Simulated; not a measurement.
**Run report: FeCO3, geometry relaxation (part 1 of 3)**

The run: geometry relaxation of FeCO3 (C2/c, 10 atoms in the cell). Method and program: DFT PBE+U, scalar-relativistic, plane waves, PAW, Ueff = 4 eV on Fe d, spin-polarised.

The structure derives from an entry of the Crystallography Open Database. Figures and captions count atoms from 1; the log counts them from 0 in places.

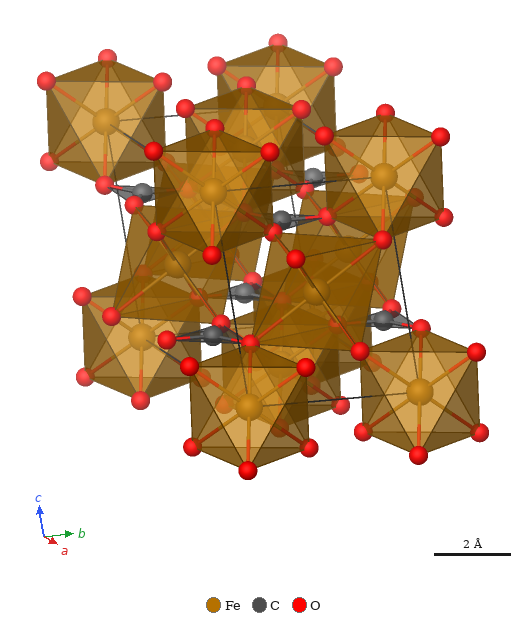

The starting structure (polyhedral view of the cell 2 times as large as that of the calculation, set on its symmetry axes, seen slightly off an axis; polyhedra are completed across the faces of the cell).

Input file
```yaml
crystal:
  lattice:
    - [2.3620962259, 1.3637568918, 5.230639585]
    - [-2.3796049881, 1.4022964034, 5.228127248]
    - [0.0246218149, -2.7619465723, 5.228127248]
  atoms:
    - { symbol: Fe, position: [0.0, 0.0, 0.0], spin: 3.85 }
    - { symbol: Fe, position: [0.5, 0.5, 0.5], spin: 3.85 }
    - { symbol: C, position: [0.25, 0.2530645391, 0.2469354609] }
    - { symbol: C, position: [0.75, 0.7469354609, 0.7530645391] }
    - { symbol: O, position: [0.525186012, 0.9817968636, 0.2448372811] }
    - { symbol: O, position: [0.25, 0.5230443632, 0.9769556368] }
    - { symbol: O, position: [0.974813988, 0.2551627189, 0.5182031364] }
    - { symbol: O, position: [0.474813988, 0.0182031364, 0.7551627189] }
    - { symbol: O, position: [0.75, 0.4769556368, 0.0230443632] }
    - { symbol: O, position: [0.025186012, 0.7448372811, 0.4817968636] }
basis:
  ecutwfc: 420
  ecutrho_ratio: 4
kpoints:
  mp_grid: { grid: [4, 4, 4] }
hamiltonian:
  xc: pbe
  hubbard:
    sites:
      - { species: Fe, l: d, u_eff: 4.0, starting_ns: start.occupation_matrices }
    ns_hold: { iters: 6 }
  pseudopotentials: { kind: paw, frozen_core: stored }
scf:
  occupations: { method: gaussian, width: 0.05 }
  lower_state_search: "off"
output:
  forces: true
  stress: true
  eigenvalues: true
  populations: true
magnetization:
  spin_polarized: true
relax:
  f_tol: 0.01
  max_steps: 40
  cell: { stress_tol: 0.1, fix: [volume] }
```

Hardware: 4 threads of Intel Xeon @ 2.50GHz (Skylake/Cascade Lake), 32 GiB of memory available, shared host.

Command:
```bash
dft run input.yaml --threads 4 --pin off --max-ram 10240MiB --backend cpu --events-out ev --progress --plain --runs-dir out
```

The program's output
```
Fe: projections on atomic orbitals take those of the free atom [Ne] 3s2 3p6 3d6 4s2, of charge +0.00 (hamiltonian.pseudopotentials.projection_atoms); the dataset's partial waves leave at most 1.1e-6 of an orbital's norm unspanned inside its sphere
C: projections on atomic orbitals take those of the free atom [He] 2s2 2p2, of charge +0.00 (hamiltonian.pseudopotentials.projection_atoms); the dataset's partial waves leave at most 3.7e-9 of an orbital's norm unspanned inside its sphere
O: projections on atomic orbitals take those of the free atom [He] 2s2 2p4, of charge +0.00 (hamiltonian.pseudopotentials.projection_atoms); the dataset's partial waves leave at most 1.9e-8 of an orbital's norm unspanned inside its sphere
hamiltonian.hubbard.sites[].starting_ns: atoms 0, 1 take their starting occupation matrices from start.occupation_matrices, whose run converged (SHA-256 )
Engine: dft, x86_64-unknown-linux-gnu
Pseudopotentials: kind: paw
Pseudopotential: Fe, paw, valence charge 16, recommended cutoff 420 eV (normal), Fe.paw
Pseudopotential: C, paw, valence charge 4, recommended cutoff 420 eV (normal), C.paw
Pseudopotential: O, paw, valence charge 6, recommended cutoff 420 eV (normal), O.paw
Functional definition: PBE
  parameter kappa = 0.804
  parameter beta = 0.06672455060314922
  exchange = pbe_x(kappa = kappa, mu = beta*pi^2/3)
  correlation = pbe_c(beta = beta)
Crystal: 10 atoms, lattice volume = 102.764 Å³
Basis set: ecut = 420 eV, 1981 PW (Γ), exchange–correlation on 80×80×80 points (8 copies of the dense FFT grid, shifted against one another)
Bands: 52, of which v1, the nominal top of the filled ones, is band 38 counted from 1 (37 counted from 0)
Symmetry: 4 space group operations
Space group: C2/c (ITA 15), of the structure as read, at distance tolerance 4.7e-5 Å
Magnetic group: BNS 15.85 (UNI 92), of the structure as read, at distance tolerance 4.7e-5 Å
k-points: 24 of 64
Non-local potential: Fe, projectors of the file, l = 0: 3, l = 1: 2, l = 2: 3, l = 3: 1
Non-local potential: C, projectors of the file, l = 0: 2, l = 1: 2, l = 2: 1
Non-local potential: O, projectors of the file, l = 0: 2, l = 1: 2, l = 2: 1
PAW form: soft (Blöchl's): semilocal exchange-correlation on the pseudo side does not see the compensation charge
PAW one-centre angular grid: Fe, 590 points (default); XC on 64 Gauss nodes
PAW one-centre angular grid: C, 110 points (default); XC on 64 Gauss nodes
PAW one-centre angular grid: O, 110 points (default); XC on 64 Gauss nodes
Initial density: superposition of atomic densities (chi_scale 0.1, normalization cell, long waves kept (reshape's long-wave potential 0.03 eV rms))
Starting moments: Σ|m| = 7.7 μB on 2 of 10 sites
Initial wavefunctions: pseudopotential atomic-orbital guess
Functional: x = pbe(κ = 0.804, μ = 0.2195149727645171), c = pbe(β = 0.06672455060314922)
SCF iter   1: F=—  HF=-12872.633519 eV  |F-HF|=—  |Δ(HF+E_count)|=         —  Δρ=2.87e-1 (↑8.79e-2 ↓2.87e-1)  dr2=1.49e2  dr2_m=1.04e1  M=4.463 μB ∫|m|=4.478 μB  β_m=0.30  ethr=3.10e-3  ⟨swp⟩=6.4  Hψ=9516  notcnv=0  defer=3
preconditioner: auto → Kerker (q_TF=auto, 2.594 Å⁻¹)  [metal: Δε(μ)=0.014 eV  Ē_g=14.487 eV  σ=0.050 eV  W_gap=0.16  n_scr=28 (ndim 8)  ℏωp=28.4 eV  f_vac=0.000  D(μ)=12.47/eV (n_scr^D=186)]
spin=Collinear: Kerker preconditioning applied to the charge; magnetization (m = ρ↑ − ρ↓) channel mixes plain (no charge-response kernel on spin).
SCF iter   2: F=—  HF=-12864.488789 eV  |F-HF|=—  |Δ(HF+E_count)|=    8.14e0  Δρ=9.62e-2 (↑6.01e-2 ↓9.62e-2)  dr2=9.53e0  dr2_m=2.08e0  M=8.000 μB ∫|m|=8.001 μB  β_m=1.00  ethr=3.10e-3  ⟨swp⟩=3.9  Hψ=6123  notcnv=0  defer=293
preconditioner: auto → Resta (q_TF=auto, 2.594 Å⁻¹)  ε∞=4.5  [insulator: Δε(μ)=3.395 eV  Ē_g=15.153 eV  σ=0.050 eV  W_gap=1.00  n_scr=28 (ndim 8)  ℏωp=28.4 eV  f_vac=0.000  D(μ)=0.00/eV (n_scr^D=0)  ε∞_Penn≈4.5]
spin=Collinear: Resta preconditioning applied to the charge; magnetization (m = ρ↑ − ρ↓) channel mixes plain (no charge-response kernel on spin).
SCF iter   3: F=—  HF=-12862.469733 eV  |F-HF|=—  |Δ(HF+E_count)|=    2.02e0  Δρ=3.88e-2 (↑3.88e-2 ↓3.84e-2)  dr2=2.98e0  dr2_m=9.08e-3  M=8.000 μB ∫|m|=8.009 μB  β_m=1.00  ethr=3.10e-3  ⟨swp⟩=3.1  Hψ=4907  notcnv=0  defer=278
SCF iter   4: F=—  HF=-12862.577618 eV  |F-HF|=—  |Δ(HF+E_count)|=   1.08e-1  Δρ=1.64e-2 (↑1.64e-2 ↓1.52e-2)  dr2=5.08e-1  dr2_m=8.04e-3  M=8.000 μB ∫|m|=8.009 μB  β_m=0.30  ethr=3.10e-3  ⟨swp⟩=2.8  Hψ=5015  notcnv=0  defer=277
Mixer restart at iter 4: flushing history
spin-set hold released at iteration 4 (site moments contracting): the magnetisation degrees of freedom join the quasi-Newton model from the next iteration; the mixer history was flushed
SCF iter   5: F=—  HF=-12862.822905 eV  |F-HF|=—  |Δ(HF+E_count)|=   2.45e-1  Δρ=1.05e-2 (↑1.05e-2 ↓9.76e-3)  dr2=2.04e-1  dr2_m=3.15e-3  M=8.000 μB ∫|m|=8.011 μB  β_m=0.57  ethr=6.68e-4  ⟨swp⟩=2.1  Hψ=2994  notcnv=0  defer=277
SCF iter   6: F=—  HF=-12863.141610 eV  |F-HF|=—  |Δ(HF+E_count)|=   3.19e-1  Δρ=3.74e-3 (↑3.74e-3 ↓3.41e-3)  dr2=3.32e-2  dr2_m=7.50e-4  M=8.000 μB ∫|m|=8.011 μB  β_m=0.59  ethr=2.69e-4  ⟨swp⟩=2.4  Hψ=4999  notcnv=0  defer=277
SCF iter   7: F=—  HF=-12863.153248 eV  |F-HF|=—  |Δ(HF+E_count)|=   1.16e-2  Δρ=1.01e-3 (↑9.66e-4 ↓1.01e-3)  dr2=3.09e-3  dr2_m=2.75e-5  M=8.000 μB ∫|m|=8.012 μB  β_m=0.59  ethr=4.36e-5  ⟨swp⟩=2.1  Hψ=4535  notcnv=0  defer=274
Mixer restart at iter 7: flushing history
SCF iter   8: F=—  HF=-12863.155896 eV  |F-HF|=—  |Δ(HF+E_count)|=         —  Δρ=2.76e-4 (↑2.76e-4 ↓2.49e-4)  dr2=3.60e-4  dr2_m=1.96e-6  M=8.000 μB ∫|m|=8.012 μB  β_m=0.59  ethr=4.06e-6  ⟨swp⟩=2.2  Hψ=3747  notcnv=0  defer=273
SCF iter   9: F=—  HF=-12863.156117 eV  |F-HF|=—  |Δ(HF+E_count)|=   2.22e-4  Δρ=1.61e-4 (↑1.61e-4 ↓1.57e-4)  dr2=1.35e-4  dr2_m=2.23e-7  M=8.000 μB ∫|m|=8.012 μB  β_m=0.79  ethr=4.74e-7  ⟨swp⟩=2.7  Hψ=3667  notcnv=0  defer=273
SCF iter  10: F=—  HF=-12863.156278 eV  |F-HF|=—  |Δ(HF+E_count)|=   1.61e-4  Δρ=8.83e-5 (↑8.39e-5 ↓8.83e-5)  dr2=2.81e-5  dr2_m=1.29e-7  M=8.000 μB ∫|m|=8.011 μB  β_m=0.71  ethr=1.78e-7  ⟨swp⟩=2.1  Hψ=3465  notcnv=0  defer=273
SCF iter  11: F=—  HF=-12863.156279 eV  |F-HF|=—  |Δ(HF+E_count)|=   5.25e-7  Δρ=2.01e-5 (↑2.01e-5 ↓1.79e-5)  dr2=1.03e-6  dr2_m=2.47e-8  M=8.000 μB ∫|m|=8.011 μB  β_m=0.86  ethr=3.70e-8  ⟨swp⟩=2.0  Hψ=3666  notcnv=0  defer=273
SCF iter  12: F=—  HF=-12863.156280 eV  |F-HF|=—  |Δ(HF+E_count)|=   1.43e-6  Δρ=6.79e-6 (↑5.69e-6 ↓6.79e-6)  dr2=1.01e-7  dr2_m=4.31e-9  M=8.000 μB ∫|m|=8.011 μB  β_m=0.82  ethr=1.32e-10  ⟨swp⟩=12.9  Hψ=13620  notcnv=0
iter 13 did not close the SCF: its close was put off until two iterations running show no level that it waits for move by more than its bar (scf_convergence_deferred on its scf_iter line)
SCF iter  13: F=-12863.156280 eV  HF=-12863.156280 eV  |F-HF|=2.99e-8  |Δ(HF+E_count)|=   3.88e-8  Δρ=5.66e-6 (↑5.66e-6 ↓5.03e-6)  dr2=5.18e-8  dr2_m=4.02e-9  M=8.000 μB ∫|m|=8.011 μB  β_m=0.78  ethr=1.32e-10  ⟨swp⟩=4.7  Hψ=8757  notcnv=0
SCF iter  14: F=-12863.156280 eV  HF=-12863.156280 eV  |F-HF|=5.89e-9  |Δ(HF+E_count)|=   2.87e-9  Δρ=2.87e-6 (↑9.07e-7 ↓2.87e-6)  dr2=3.83e-9  dr2_m=1.87e-9  M=8.000 μB ∫|m|=8.011 μB  ethr=6.81e-11  ⟨swp⟩=2.1  Hψ=8183  notcnv=0
SCF 1 converged in 14 iterations: F = -12863.156280 eV  dr2 = 3.83e-9
  greatest PAW one-centre occupation: 1.005 electrons in one spin orbital (limit 2), on the Fe atom at site 1 (counted from 0), in its partial waves of l = 1
relax step   1: F+E_penalty+E_count = -12863.15628032 eV  Δ(F+E_penalty+E_count) = +0.000e0 eV  max|allowed force component| = 8.712e-2 eV/Å  Δτ_max = 0.0000 Å  P = -0.613 GPa  Ω = 102.764 Å³  fix = [volume]  reactions: volume -0.613 GPa  (14 SCF iters, dr2 threshold 1.00e-7 eV, accepted)
Initial density: handed on by an earlier stage of this run
Starting moments: Σ|m| = 7.7 μB on 2 of 10 sites; this step starts from the density that it was given
Initial wavefunctions: those handed on with the density
iter 1 solved again at ethr=8.81e-8 eV; its pass at ethr=3.10e-3 eV (dr2=6.70e-5 eV) is discarded
SCF iter   1: F=—  HF=-12863.156629 eV  |F-HF|=—  |Δ(HF+E_count)|=         —  Δρ=1.74e-4 (↑1.71e-4 ↓1.74e-4)  dr2=7.28e-5  dr2_m=4.08e-7  M=8.000 μB ∫|m|=8.012 μB  β_m=0.30  ethr=8.81e-8  ⟨swp⟩=2.5  Hψ=9152  notcnv=0
preconditioner: auto → Resta (q_TF=auto, 2.594 Å⁻¹)  ε∞=4.6  [insulator: Δε(μ)=3.231 eV  Ē_g=14.959 eV  σ=0.050 eV  W_gap=1.00  n_scr=28 (ndim 8)  ℏωp=28.4 eV  f_vac=0.033  D(μ)=0.00/eV (n_scr^D=0)  ε∞_Penn≈4.6]
spin=Collinear: Resta preconditioning applied to the charge; magnetization (m = ρ↑ − ρ↓) channel mixes plain (no charge-response kernel on spin).
SCF iter   2: F=—  HF=-12863.156614 eV  |F-HF|=—  |Δ(HF+E_count)|=   1.42e-5  Δρ=1.03e-4 (↑1.03e-4 ↓1.01e-4)  dr2=2.33e-5  dr2_m=1.65e-7  M=8.000 μB ∫|m|=8.011 μB  β_m=0.48  ethr=8.81e-8  ⟨swp⟩=1.6  Hψ=3074  notcnv=0
SCF iter   3: F=—  HF=-12863.156609 eV  |F-HF|=—  |Δ(HF+E_count)|=   5.92e-6  Δρ=2.72e-5 (↑2.72e-5 ↓2.44e-5)  dr2=8.13e-7  dr2_m=2.54e-8  M=8.000 μB ∫|m|=8.011 μB  β_m=0.52  ethr=3.06e-8  ⟨swp⟩=2.0  Hψ=3587  notcnv=0
SCF iter   4: F=—  HF=-12863.156609 eV  |F-HF|=—  |Δ(HF+E_count)|=   1.20e-9  Δρ=8.16e-6 (↑7.85e-6 ↓8.16e-6)  dr2=8.89e-8  dr2_m=5.35e-9  M=8.000 μB ∫|m|=8.011 μB  β_m=0.70  ethr=1.07e-9  ⟨swp⟩=2.0  Hψ=3935  notcnv=0
SCF iter   5: F=—  HF=-12863.156609 eV  |F-HF|=—  |Δ(HF+E_count)|=   1.99e-8  Δρ=2.44e-6 (↑2.44e-6 ↓1.92e-6)  dr2=1.01e-8  dr2_m=4.77e-10  M=8.000 μB ∫|m|=8.011 μB  β_m=0.64  ethr=1.17e-10  ⟨swp⟩=2.3  Hψ=4056  notcnv=0
SCF iter   6: F=—  HF=-12863.156609 eV  |F-HF|=—  |Δ(HF+E_count)|=  7.44e-10  Δρ=6.67e-7 (↑5.82e-7 ↓6.67e-7)  dr2=1.50e-9  dr2_m=2.34e-11  M=8.000 μB ∫|m|=8.011 μB  β_m=0.82  ethr=1.33e-11  ⟨swp⟩=2.0  Hψ=4050  notcnv=0
SCF iter   7: F=-12863.156609 eV  HF=-12863.156609 eV  |F-HF|=4.37e-11  |Δ(HF+E_count)|=   1.02e-9  Δρ=1.75e-7 (↑1.57e-7 ↓1.75e-7)  dr2=8.43e-11  dr2_m=1.88e-12  M=8.000 μB ∫|m|=8.011 μB  ethr=1.98e-12  ⟨swp⟩=2.1  Hψ=7162  notcnv=0
SCF 2 converged in 7 iterations: F = -12863.156609 eV  dr2 = 8.43e-11
relax step   2: F+E_penalty+E_count = -12863.15660854 eV  Δ(F+E_penalty+E_count) = -3.282e-4 eV  max|allowed force component| = 2.758e-2 eV/Å  Δτ_max = 0.0009 Å  P = -0.420 GPa  Ω = 102.764 Å³  fix = [volume]  reactions: volume -0.420 GPa  (7 SCF iters, dr2 threshold 4.74e-7 eV, accepted)
iter 1 solved again at ethr=2.41e-8 eV; its pass at ethr=3.10e-3 eV (dr2=1.83e-5 eV) is discarded
```

Cost: the PBE+U fixed-volume relaxation behind this (10 atoms in its input) needed 31 s of wall time on 4 threads of Intel Xeon Platinum 8259CL (Skylake/Cascade Lake). The machine was shared with other jobs. The program was a development build.
